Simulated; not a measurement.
**Geometry relaxation, with input and output: Zr₃₁SbN₁₆ (part 1 of 3)**

Zr₃₁SbN₁₆ (defect cell, 48 atoms in the cell), computed with DFT PBE, scalar-relativistic, plane waves, PAW, spin-polarised.

The structure derives from a Materials Project entry.

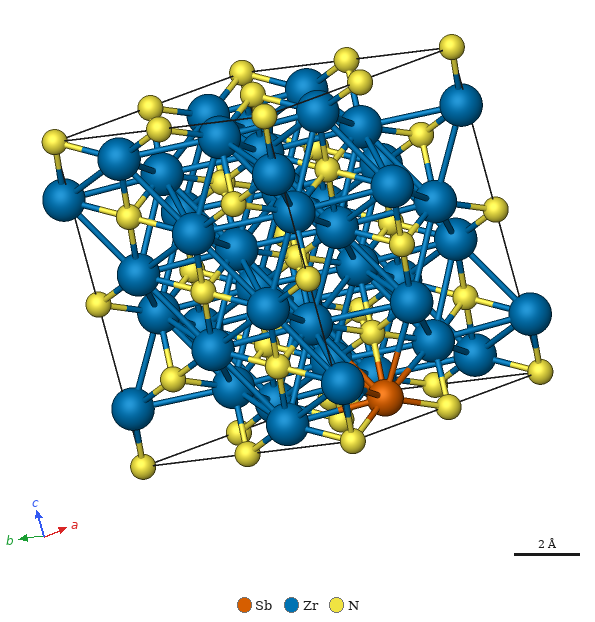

Fig. 1: The structure as given in the input (ball-and-stick view of the cell of the calculation, seen at an oblique angle).

## Input
```yaml
crystal:
  lattice:
    - [5.413003, 5.413003, -3.307789]
    - [-5.413003, 5.413003, 3.307789]
    - [5.413002, -5.413002, 9.923367]
  atoms:
    - { symbol: Sb, position: [0.30025459, 0.0802684387, 0.0760658895], spin: 0.5 }
    - { symbol: Zr, position: [0.296125, 0.324032, 0.324031] }
    - { symbol: Zr, position: [0.796125, 0.574032, 0.074031] }
    - { symbol: Zr, position: [0.296125, 0.574032, 0.574031] }
    - { symbol: Zr, position: [0.296125, 0.824032, 0.824031] }
    - { symbol: Zr, position: [0.796125, 0.824032, 0.324031] }
    - { symbol: Zr, position: [0.796125, 0.074032, 0.574031] }
    - { symbol: Zr, position: [0.796125, 0.324032, 0.824031] }
    - { symbol: Zr, position: [0.203875, 0.675968, 0.175969] }
    - { symbol: Zr, position: [0.203875, 0.925968, 0.425969] }
    - { symbol: Zr, position: [0.203875, 0.175968, 0.675969] }
    - { symbol: Zr, position: [0.6995753264, 0.1671204402, 0.1730578284] }
    - { symbol: Zr, position: [0.703875, 0.425968, 0.425969] }
    - { symbol: Zr, position: [0.203875, 0.425968, 0.925969] }
    - { symbol: Zr, position: [0.703875, 0.675968, 0.675969] }
    - { symbol: Zr, position: [0.703875, 0.925968, 0.925969] }
    - { symbol: Zr, position: [0.0, 0.277906, 0.074031] }
    - { symbol: Zr, position: [0.0, 0.527906, 0.324031] }
    - { symbol: Zr, position: [0.5, 0.777906, 0.074031] }
    - { symbol: Zr, position: [0.0, 0.777906, 0.574031] }
    - { symbol: Zr, position: [0.0, 0.027906, 0.824031] }
    - { symbol: Zr, position: [0.5, 0.027906, 0.324031] }
    - { symbol: Zr, position: [0.5, 0.277906, 0.574031] }
    - { symbol: Zr, position: [0.5, 0.527906, 0.824031] }
    - { symbol: Zr, position: [0.0, 0.972094, 0.175969] }
    - { symbol: Zr, position: [0.0, 0.222094, 0.425969] }
    - { symbol: Zr, position: [0.5, 0.472094, 0.175969] }
    - { symbol: Zr, position: [0.0, 0.472094, 0.675969] }
    - { symbol: Zr, position: [0.0, 0.722094, 0.925969] }
    - { symbol: Zr, position: [0.5, 0.722094, 0.425969] }
    - { symbol: Zr, position: [0.5, 0.972094, 0.675969] }
    - { symbol: Zr, position: [0.5, 0.222094, 0.925969] }
    - { symbol: "N", position: [0.0007370534, -0.0013604729, 0.0001209171], spin: 0.5 }
    - { symbol: "N", position: [0.0, 0.25, 0.25] }
    - { symbol: "N", position: [0.5, 0.5, 0.0] }
    - { symbol: "N", position: [0.0, 0.5, 0.5] }
    - { symbol: "N", position: [0.0, 0.75, 0.75] }
    - { symbol: "N", position: [0.5, 0.75, 0.25] }
    - { symbol: "N", position: [0.5, 0.0, 0.5] }
    - { symbol: "N", position: [0.5, 0.25, 0.75] }
    - { symbol: "N", position: [0.0, 0.5, 0.0] }
    - { symbol: "N", position: [0.0, 0.75, 0.25] }
    - { symbol: "N", position: [0.0, 0.0, 0.5] }
    - { symbol: "N", position: [0.500373227, -0.0099929796, -0.0023689608], spin: 0.5 }
    - { symbol: "N", position: [0.496457609, 0.2447023277, 0.2475676415], spin: 0.5 }
    - { symbol: "N", position: [0.0, 0.25, 0.75] }
    - { symbol: "N", position: [0.5, 0.5, 0.5] }
    - { symbol: "N", position: [0.5, 0.75, 0.75] }
magnetization:
  spin_polarized: true
basis:
  ecutwfc: 420
  fft_grid_basis: typed
kpoints:
  mp_grid: { grid: [2, 2, 2] }
hamiltonian:
  xc: pbe
  pseudopotentials: { kind: paw }
scf:
  occupations: { method: gaussian, width: 0.05 }
output:
  forces: true
  stress: false
  eigenvalues: false
  bader: false
  write_density: false
  volumetric_format: npy
  populations: true
relax:
  adjacent_minimum: "off"
  max_steps: 30
  f_tol: 0.05
```

Launch command:
```bash
dft run input.yaml --threads 8 --pin off --max-ram 16384MiB --backend cpu --events-out ev --progress --plain --runs-dir out
```

## What the program printed
```
settings of this run that can trade accuracy for cost: output.eigenvalues: false. Do not mix this run's numbers with those of runs without the same settings; the input reference describes each key
Engine: dft, aarch64-unknown-linux-gnu
Pseudopotentials: kind: paw
Pseudopotential: Sb, paw, valence charge 15, recommended cutoff 420 eV (normal), Sb.paw
Pseudopotential: Zr, paw, valence charge 12, recommended cutoff 420 eV (normal), Zr.paw
Pseudopotential: N, paw, valence charge 5, recommended cutoff 420 eV (normal), N.paw
Functional definition: PBE
  parameter kappa = 0.804
  parameter beta = 0.06672455060314922
  exchange = pbe_x(kappa = kappa, mu = beta*pi^2/3)
  correlation = pbe_c(beta = beta)
Crystal: 48 atoms, lattice volume = 775.362 Å³
Basis set: ecut = 420 eV, 15061 PW (Γ), exchange–correlation on 120×120×180 points (8 copies of the dense FFT grid, shifted against one another)
Bands: 283, of which v1, the nominal top of the filled ones, is band 234 counted from 1 (233 counted from 0)
Symmetry: 1 space group operations
Space group: P1 (ITA 1), of the structure as read, at distance tolerance 9.2e-5 Å
Magnetic group: BNS 1.1 (UNI 1), of the structure as read, at distance tolerance 9.2e-5 Å
k-points: 8
Non-local potential: Sb, projectors of the file, l = 0: 2, l = 1: 2, l = 2: 2, l = 3: 2
Non-local potential: Zr, projectors of the file, l = 0: 3, l = 1: 2, l = 2: 2, l = 3: 2
Non-local potential: N, projectors of the file, l = 0: 2, l = 1: 2, l = 2: 1
PAW form: soft (Blöchl's): semilocal exchange-correlation on the pseudo side does not see the compensation charge
PAW one-centre angular grid: Sb, 590 points (default); XC on 64 Gauss nodes
PAW one-centre angular grid: Zr, 590 points (default); XC on 64 Gauss nodes
PAW one-centre angular grid: N, 110 points (default); XC on 64 Gauss nodes
Initial density: superposition of atomic densities (chi_scale 0.1, normalization cell, long waves kept (reshape's long-wave potential 0.29 eV rms))
Starting moments: Σ|m| = 2 μB on 4 of 48 sites
Initial wavefunctions: pseudopotential atomic-orbital guess
Functional: x = pbe(κ = 0.804, μ = 0.2195149727645171), c = pbe(β = 0.06672455060314922)
SCF iter   1: F=—  HF=-142387.570679 eV  |F-HF|=—  |Δ(HF+E_count)|=         —  Δρ=2.54e-2 (↑2.54e-2 ↓1.85e-2)  dr2=1.08e2  dr2_m=2.12e-1  M=0.474 μB ∫|m|=0.673 μB  β_m=0.30  ethr=3.10e-3  ⟨swp⟩=5.8  Hψ=17209  notcnv=0  defer=55
Mixer restart at iter 1: flushing history
preconditioner: auto → Kerker (q_TF=auto, 2.507 Å⁻¹)  [metal: Δε(μ)=0.009 eV  Ē_g=6.634 eV  σ=0.050 eV  W_gap=0.10  n_scr=196 (ndim 8)  ℏωp=19.3 eV  f_vac=0.000  D(μ)=29.05/eV (n_scr^D=242)]
spin=Collinear: Kerker preconditioning applied to the charge; magnetization (m = ρ↑ − ρ↓) channel mixes plain (no charge-response kernel on spin).
SCF iter   2: F=—  HF=-142382.841670 eV  |F-HF|=—  |Δ(HF+E_count)|=    4.73e0  Δρ=1.68e-2 (↑1.68e-2 ↓1.31e-2)  dr2=5.43e1  dr2_m=1.27e-1  M=0.353 μB ∫|m|=0.570 μB  β_m=0.61  ethr=3.10e-3  ⟨swp⟩=2.0  Hψ=6497  notcnv=0  defer=368
SCF iter   3: F=—  HF=-142383.034849 eV  |F-HF|=—  |Δ(HF+E_count)|=   1.93e-1  Δρ=5.78e-3 (↑4.52e-3 ↓5.78e-3)  dr2=2.12e0  dr2_m=1.44e-2  M=0.025 μB ∫|m|=0.211 μB  β_m=0.75  ethr=3.10e-3  ⟨swp⟩=3.0  Hψ=8708  notcnv=0  defer=631
SCF iter   4: F=—  HF=-142383.189938 eV  |F-HF|=—  |Δ(HF+E_count)|=   1.55e-1  Δρ=1.99e-3 (↑1.99e-3 ↓1.77e-3)  dr2=1.24e-1  dr2_m=3.00e-4  M=-0.010 μB ∫|m|=0.066 μB  β_m=0.84  ethr=4.54e-4  ⟨swp⟩=3.2  Hψ=7683  notcnv=0  defer=617
SCF iter   5: F=—  HF=-142383.293174 eV  |F-HF|=—  |Δ(HF+E_count)|=         —  Δρ=8.65e-4 (↑8.35e-4 ↓8.65e-4)  dr2=4.04e-2  dr2_m=5.31e-5  M=-0.007 μB ∫|m|=0.031 μB  β_m=0.84  ethr=2.66e-5  ⟨swp⟩=2.2  Hψ=6708  notcnv=0  defer=614
SCF iter   6: F=—  HF=-142383.289486 eV  |F-HF|=—  |Δ(HF+E_count)|=   3.69e-3  Δρ=4.00e-4 (↑4.00e-4 ↓3.99e-4)  dr2=5.42e-3  dr2_m=3.35e-6  M=-0.004 μB ∫|m|=0.013 μB  β_m=0.75  ethr=8.66e-6  ⟨swp⟩=2.0  Hψ=6194  notcnv=0  defer=614
SCF iter   7: F=—  HF=-142383.288735 eV  |F-HF|=—  |Δ(HF+E_count)|=   7.51e-4  Δρ=1.21e-4 (↑1.21e-4 ↓1.20e-4)  dr2=7.04e-4  dr2_m=1.63e-6  M=-0.003 μB ∫|m|=0.010 μB  β_m=0.86  ethr=1.16e-6  ⟨swp⟩=2.0  Hψ=6199  notcnv=0  defer=614
SCF iter   8: F=—  HF=-142383.288649 eV  |F-HF|=—  |Δ(HF+E_count)|=   8.58e-5  Δρ=5.21e-5 (↑4.79e-5 ↓5.21e-5)  dr2=1.70e-4  dr2_m=2.14e-7  M=-0.002 μB ∫|m|=0.004 μB  β_m=0.82  ethr=1.51e-7  ⟨swp⟩=2.0  Hψ=6203  notcnv=0  defer=614
SCF iter   9: F=-142383.288638 eV  HF=-142383.288641 eV  |F-HF|=2.92e-6  |Δ(HF+E_count)|=   8.03e-6  Δρ=1.05e-5 (↑1.05e-5 ↓9.05e-6)  dr2=4.27e-6  dr2_m=2.67e-8  M=-0.001 μB ∫|m|=0.002 μB  ethr=1.34e-8  ⟨swp⟩=2.0  Hψ=13363  notcnv=0
WARN: the starting moments were not kept: the SCF closed with an absolute magnetisation of 1.6e-3 μB, where they sum to 2 μB in size (4 sites). That is at most 0.1 of that sum. Measured as dr2_m measures the in/out step, that magnetisation stands 2.8e-8 eV from none, at or under the dr2_threshold of 6.3e-5 eV: it is no larger than a step whose dr2_m would equal this threshold. The system may hold no moment; this SCF shows only that its start led to no more than that. To try another start: raise the starting moments (crystal.atoms[].spin, magnetization.per_species, magnetization.initial_magnetization, or on a non-collinear deck that types none of these the spinor_matrix: blocks that start its atoms; where the total moment is fixed, keep their sum and leave initial_magnetization as it is; typed ones take the place of any that the run laid by itself, positive ones on a crystal's lanthanoids without a Hubbard term where scf.initial_density.shell_occupations: [] is typed) or, if the notice of its spin-set hold's release reads "site moments contracting" or "site moments show no strong build", lengthen the hold (scf.mixing.spin_hold: { on: { confirm: 4 } }). Each may lead to a state that holds a moment. A second SCF, from the converged charge density, with the starting moments and any scf.initial_density.shell_occupations laid on it anew, would have followed, and was not run: the deck does not ask for one (magnetization.retry_lost_moments is false, the default). To let it run, set magnetization.retry_lost_moments: true and run the deck again, where that key's refused combinations let it; where memory then withholds it, that run's warning says so.
SCF 1 converged in 9 iterations: F = -142383.288638 eV  dr2 = 4.27e-6
  greatest PAW one-centre occupation: 0.996 electrons in one spin orbital (limit 2), on the Sb atom at site 0 (counted from 0), in its partial waves of l = 2
relax step   1: F+E_penalty+E_count = -142383.28863843 eV  Δ(F+E_penalty+E_count) = +0.000e0 eV  max|allowed force component| = 1.953e0 eV/Å  Δτ_max = 0.0000 Å  (9 SCF iters, dr2 threshold 6.25e-5 eV, accepted)
Initial density: handed on by an earlier stage of this run
Starting moments: Σ|m| = 2 μB on 4 of 48 sites; this step starts from the density that it was given
Initial wavefunctions: those handed on with the density
iter 1 solved again at ethr=6.36e-4 eV; its pass at ethr=3.10e-3 eV (dr2=2.97e0 eV) is discarded
SCF iter   1: F=—  HF=-142384.158672 eV  |F-HF|=—  |Δ(HF+E_count)|=         —  Δρ=5.42e-3 (↑5.42e-3 ↓4.90e-3)  dr2=2.99e0  dr2_m=3.64e-2  M=-0.014 μB ∫|m|=0.094 μB  β_m=0.30  ethr=6.36e-4  ⟨swp⟩=1.1  Hψ=15752  notcnv=0  defer=516
preconditioner: auto → Kerker (q_TF=auto, 2.507 Å⁻¹)  [metal: Δε(μ)=0.006 eV  Ē_g=6.703 eV  σ=0.050 eV  W_gap=0.07  n_scr=196 (ndim 8)  ℏωp=19.3 eV  f_vac=0.000  D(μ)=18.63/eV (n_scr^D=122)]
spin=Collinear: Kerker preconditioning applied to the charge; magnetization (m = ρ↑ − ρ↓) channel mixes plain (no charge-response kernel on spin).
SCF iter   2: F=—  HF=-142383.997694 eV  |F-HF|=—  |Δ(HF+E_count)|=   1.61e-1  Δρ=3.87e-3 (↑3.87e-3 ↓3.49e-3)  dr2=1.47e0  dr2_m=1.97e-2  M=-0.014 μB ∫|m|=0.074 μB  β_m=0.64  ethr=6.36e-4  ⟨swp⟩=1.0  Hψ=4528  notcnv=0  defer=549
SCF iter   3: F=—  HF=-142383.810732 eV  |F-HF|=—  |Δ(HF+E_count)|=   1.87e-1  Δρ=8.39e-4 (↑8.39e-4 ↓8.37e-4)  dr2=7.39e-2  dr2_m=3.10e-4  M=-0.007 μB ∫|m|=0.018 μB  β_m=0.70  ethr=3.15e-4  ⟨swp⟩=2.0  Hψ=6086  notcnv=0  defer=634
SCF iter   4: F=—  HF=-142383.798094 eV  |F-HF|=—  |Δ(HF+E_count)|=   1.26e-2  Δρ=3.62e-4 (↑3.62e-4 ↓3.56e-4)  dr2=5.60e-3  dr2_m=3.49e-5  M=-0.003 μB ∫|m|=0.006 μB  β_m=0.68  ethr=1.58e-5  ⟨swp⟩=2.0  Hψ=6079  notcnv=0  defer=634
SCF iter   5: F=—  HF=-142383.797819 eV  |F-HF|=—  |Δ(HF+E_count)|=   2.75e-4  Δρ=1.42e-4 (↑1.42e-4 ↓1.36e-4)  dr2=6.13e-4  dr2_m=2.01e-5  M=-0.002 μB ∫|m|=0.004 μB  β_m=0.83  ethr=1.20e-6  ⟨swp⟩=2.0  Hψ=6192  notcnv=0  defer=634
SCF iter   6: F=—  HF=-142383.797948 eV  |F-HF|=—  |Δ(HF+E_count)|=   1.29e-4  Δρ=3.01e-5 (↑3.00e-5 ↓3.01e-5)  dr2=5.89e-5  dr2_m=1.98e-7  M=-0.001 μB ∫|m|=0.001 μB  β_m=0.89  ethr=1.31e-7  ⟨swp⟩=2.0  Hψ=6061  notcnv=0  defer=634
SCF iter   7: F=-142383.797934 eV  HF=-142383.797939 eV  |F-HF|=5.32e-6  |Δ(HF+E_count)|=   8.60e-6  Δρ=1.18e-5 (↑1.18e-5 ↓1.17e-5)  dr2=7.22e-6  dr2_m=9.22e-9  M=-0.000 μB ∫|m|=0.001 μB  ethr=1.26e-8  ⟨swp⟩=1.2  Hψ=10553  notcnv=0
the starting moments were not kept: the SCF closed with an absolute magnetisation of 6.0e-4 μB, where they sum to 2 μB in size (4 sites). That is at most 0.1 of that sum. Measured as dr2_m measures the in/out step, that magnetisation stands 2.7e-9 eV from none, at or under the dr2_threshold of 1.0e-4 eV: it is no larger than a step whose dr2_m would equal this threshold.
SCF 2 converged in 7 iterations: F = -142383.797934 eV  dr2 = 7.22e-6
relax step   2: F+E_penalty+E_count = -142383.79793417 eV  Δ(F+E_penalty+E_count) = -5.093e-1 eV  max|allowed force component| = 1.438e0 eV/Å  Δτ_max = 0.1968 Å  (7 SCF iters, dr2 threshold 1.00e-4 eV, accepted)
iter 1 solved again at ethr=4.51e-4 eV; its pass at ethr=3.10e-3 eV (dr2=2.11e0 eV) is discarded
SCF iter   1: F=—  HF=-142384.449964 eV  |F-HF|=—  |Δ(HF+E_count)|=         —  Δρ=4.98e-3 (↑4.98e-3 ↓4.53e-3)  dr2=2.12e0  dr2_m=2.13e-2  M=-0.012 μB ∫|m|=0.055 μB  β_m=0.30  ethr=4.51e-4  ⟨swp⟩=1.0  Hψ=15249  notcnv=0  defer=541
preconditioner: auto → Kerker (q_TF=auto, 2.507 Å⁻¹)  [metal: Δε(μ)=0.021 eV  Ē_g=6.685 eV  σ=0.050 eV  W_gap=0.23  n_scr=196 (ndim 8)  ℏωp=19.3 eV  f_vac=0.000  D(μ)=21.11/eV (n_scr^D=132)]
spin=Collinear: Kerker preconditioning applied to the charge; magnetization (m = ρ↑ − ρ↓) channel mixes plain (no charge-response kernel on spin).
SCF iter   2: F=—  HF=-142384.341655 eV  |F-HF|=—  |Δ(HF+E_count)|=   1.08e-1  Δρ=3.51e-3 (↑3.51e-3 ↓3.21e-3)  dr2=1.04e0  dr2_m=1.11e-2  M=-0.011 μB ∫|m|=0.043 μB  β_m=0.64  ethr=4.51e-4  ⟨swp⟩=1.0  Hψ=4528  notcnv=0  defer=572
SCF iter   3: F=—  HF=-142384.204067 eV  |F-HF|=—  |Δ(HF+E_count)|=   1.38e-1  Δρ=7.71e-4 (↑7.69e-4 ↓7.71e-4)  dr2=5.12e-2  dr2_m=1.03e-4  M=-0.005 μB ∫|m|=0.012 μB  β_m=0.69  ethr=2.24e-4  ⟨swp⟩=2.0  Hψ=7012  notcnv=0  defer=636
SCF iter   4: F=—  HF=-142384.195303 eV  |F-HF|=—  |Δ(HF+E_count)|=   8.76e-3  Δρ=3.33e-4 (↑3.33e-4 ↓3.27e-4)  dr2=4.22e-3  dr2_m=2.07e-5  M=-0.003 μB ∫|m|=0.005 μB  β_m=0.69  ethr=1.10e-5  ⟨swp⟩=2.0  Hψ=6162  notcnv=0  defer=636
SCF iter   5: F=—  HF=-142384.194988 eV  |F-HF|=—  |Δ(HF+E_count)|=   3.14e-4  Δρ=1.22e-4 (↑1.22e-4 ↓1.17e-4)  dr2=4.07e-4  dr2_m=9.26e-6  M=-0.002 μB ∫|m|=0.003 μB  β_m=0.83  ethr=9.03e-7  ⟨swp⟩=2.0  Hψ=6181  notcnv=0  defer=636
SCF iter   6: F=-142384.195020 eV  HF=-142384.195040 eV  |F-HF|=1.92e-5  |Δ(HF+E_count)|=   5.12e-5  Δρ=2.66e-5 (↑2.66e-5 ↓2.61e-5)  dr2=3.19e-5  dr2_m=6.12e-8  M=-0.001 μB ∫|m|=0.001 μB  ethr=2.14e-8  ⟨swp⟩=2.0  Hψ=14596  notcnv=0
the starting moments were not kept: the SCF closed with an absolute magnetisation of 1.1e-3 μB, where they sum to 2 μB in size (4 sites). That is at most 0.1 of that sum. Measured as dr2_m measures the in/out step, that magnetisation stands 1.4e-8 eV from none, at or under the dr2_threshold of 1.0e-4 eV: it is no larger than a step whose dr2_m would equal this threshold.
SCF 3 converged in 6 iterations: F = -142384.195020 eV  dr2 = 3.19e-5
relax step   3: F+E_penalty+E_count = -142384.19502033 eV  Δ(F+E_penalty+E_count) = -3.971e-1 eV  max|allowed force component| = 4.448e-1 eV/Å  Δτ_max = 0.1996 Å  (6 SCF iters, dr2 threshold 1.00e-4 eV, accepted)
```

The run behind this (48 atoms in its input) took 4.9 min (wall time) on 8 threads of Arm Neoverse V1, with a peak memory of 8.8 GiB. The host was shared, and the program was a development build.
